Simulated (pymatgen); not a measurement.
# CuS₂ seen with X-rays and with neutrons

CuS₂, cubic, space group Pa3̄ (No. 205), with a = 5.789 Å. The two patterns below are simulations from the same structure, for Mo Kα radiation (0.7107 Å) and neutrons of 1.225 Å (without magnetic scattering). The axis Q = 4π sin θ/λ doesn’t depend on the wavelength, so lines of the same planes stand at the same place.

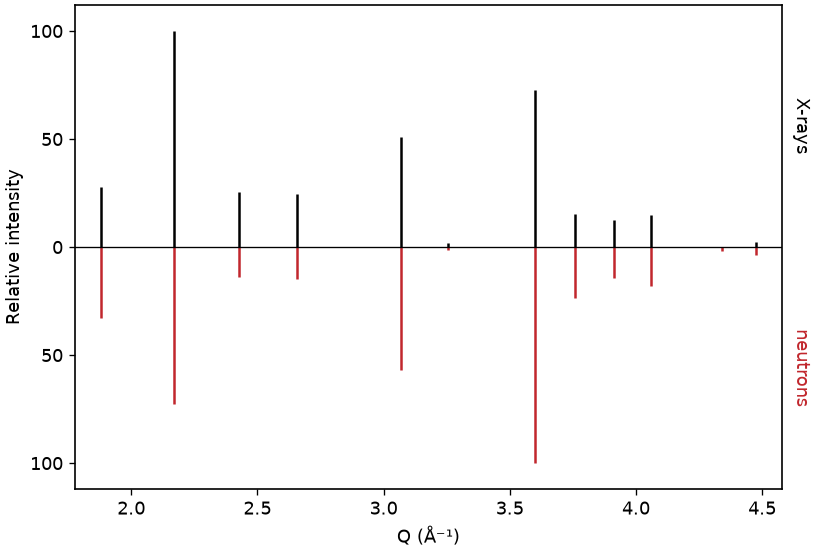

In the range that both cover, (200) (d = 2.895 Å) is the strongest line with X-rays and (311) (d = 1.746 Å) with neutrons. (311) goes from 73 % with X-rays to 100 % with neutrons. (200) goes from 100 % with X-rays to 73 % with neutrons. X-rays scatter from electrons, so Cu with 29 of them outweighs S with 16, and the atoms' scattering falls off towards high Q. Neutrons scatter from nuclei, without such a fall-off, and with scattering lengths that have nothing to do with the number of electrons: 7.7 fm for Cu and 2.8 fm for S. The X-ray pattern was computed with B factors of 1.2 to 1.4 Å², the neutron pattern with the atoms at rest. Both patterns are scaled to their strongest line in the range shown; lines under about 1 % are missing.

What the underlying runs cost (pymatgen, CuS2), all on 1 thread of Arm Neoverse V2, shared host:

| run | wall time |
| --- | --- |
| X-ray powder pattern | 1.2 s |
| neutron powder pattern | 1.2 s |
